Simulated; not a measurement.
## WH2Cl2O2F2: single-point calculation

WH2Cl2O2F2, computed with RKS SPW92/def2-SVP.

Some settings of this run were made unusual or wrong on purpose. The geometry comes from this level: PBE0-D4/def2-TZVP. Figures and captions count atoms from 1; the log counts them from 0 in places.

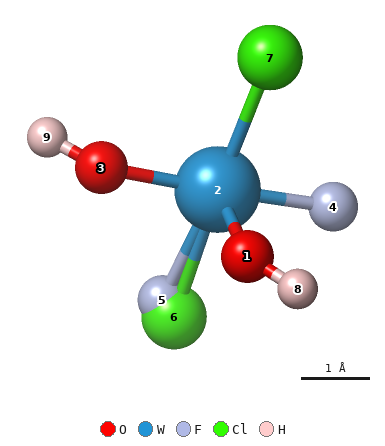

Fig. 1: The input geometry (ball-and-stick view, seen at a tilt; atoms are numbered from 1 in the order of the input). Sticks mark near contacts.

### Input
```yaml
crystal:
  periodic: [false, false, false]
  atoms:
    - {symbol: O, position_ang: [-0.875697, -1.442921, -0.009513]}
    - {symbol: W, position_ang: [-0.022458, 0.181256, -0.148122]}
    - {symbol: O, position_ang: [1.076668, -0.116676, 1.294950]}
    - {symbol: F, position_ang: [-1.073410, 0.608461, -1.625731]}
    - {symbol: F, position_ang: [-1.313066, 1.231980, 1.215552]}
    - {symbol: Cl, position_ang: [-1.613066, 1.231980, 1.165552]}
    - {symbol: Cl, position_ang: [1.543649, -0.663992, -1.628910]}
    - {symbol: H, position_ang: [-1.564772, -1.950342, -0.442379]}
    - {symbol: H, position_ang: [1.776914, 0.296988, 1.802638]}
basis:
  gaussian: {orbitals: def2-SVP}
hamiltonian: {xc: {name: SPW92}}
output: {forces: true}
```

Command:
```bash
dft run in.yaml --threads 4 --pin off --events-out ev --progress --plain --max-ram 11315MiB
```

### The program's output
```
Functional definition: SPW92
  name "SPW92"
  cite "Dirac, Proc. Camb. Phil. Soc. 26, 376 (1930) doi:10.1017/S0305004100016108"
  cite "Slater, Phys. Rev. 81, 385 (1951) doi:10.1103/PhysRev.81.385"
  cite "Perdew & Wang, Phys. Rev. B 45, 13244 (1992) doi:10.1103/PhysRevB.45.13244"
  exchange = slater_x
  correlation = pw_c
1395 factors; their error is unknown
mean field evaluation 1: about -34713.8591 eV, gradient 1.3e2 eV
mean field evaluation 2: about -34267.1442 eV, gradient 4.0e2 eV
mean field evaluation 4: about -34721.8268 eV, gradient 9.8e1 eV
mean field evaluation 8: about -34742.3303 eV, gradient 7.2e0 eV
mean field evaluation 16: about -34742.3332 eV, gradient 2.2e-1 eV
mean field evaluation 32: about -34738.8080 eV, gradient 6.3e0 eV
a density is far from that of the atoms, so the factors are made again for it
1386 factors; integrals over basis functions are off by at most 6.9e-4 eV
mean field -34742.33296531 eV, -1276.7571872762 hartree, gradient 2.3e-5 eV, S^2 0.000000; 0 other end points of the search recorded, 0 dependent functions left out
the calculation of the forces begins
reference -34742.33302368 eV, -1276.7571894213 hartree; 42, 42 occupied and 92, 92 virtual orbitals, 1386 factors
Total energy: -34742.33302368 eV, -1276.7571894213 hartree
Atom 0 at    -0.875697    -1.442921    -0.009513 Å, force    -0.746747    -1.600304     0.117348 eV/Å
Atom 1 at    -0.022458     0.181256    -0.148122 Å, force     3.739821    -1.982484    -2.606873 eV/Å
Atom 2 at     1.076668    -0.116676     1.294950 Å, force     1.848036    -0.053600     0.126587 eV/Å
Atom 3 at    -1.073410     0.608461    -1.625731 Å, force    -0.669496     0.617335    -0.595015 eV/Å
Atom 4 at    -1.313066     1.231980     1.215552 Å, force 11527.214893     0.073406  1921.677680 eV/Å
Atom 5 at    -1.613066     1.231980     1.165552 Å, force -11532.582483     3.303859 -1918.291663 eV/Å
Atom 6 at     1.543649    -0.663992    -1.628910 Å, force     1.336933    -0.482214    -0.788941 eV/Å
Atom 7 at    -1.564772    -1.950342    -0.442379 Å, force    -0.576689    -0.032997    -0.211408 eV/Å
Atom 8 at     1.776914     0.296988     1.802638 Å, force     0.435733     0.156999     0.572285 eV/Å
Dipole moment:    -0.960345     0.568632     1.077833 e Å
```

### Outcome

| quantity | value |
| --- | --- |
| outcome | converged |
| total energy | −34742.3330 eV |
| SCF solution under orbital rotations | stable |
| largest force (length of the vector) | 11691.036 eV/Å |
| dipole moment | 7.45 D |
| hardware | 4 threads of Arm Neoverse V1, 23 GiB of memory available, shared host |
| wall time | 4.3 s (CPU time 15 s) |
| peak memory | 0.63 GiB |

A setting was made wrong on purpose: two atoms are placed far too close. The run converged all the same; its numbers are those of the faulty input and shouldn't be used.
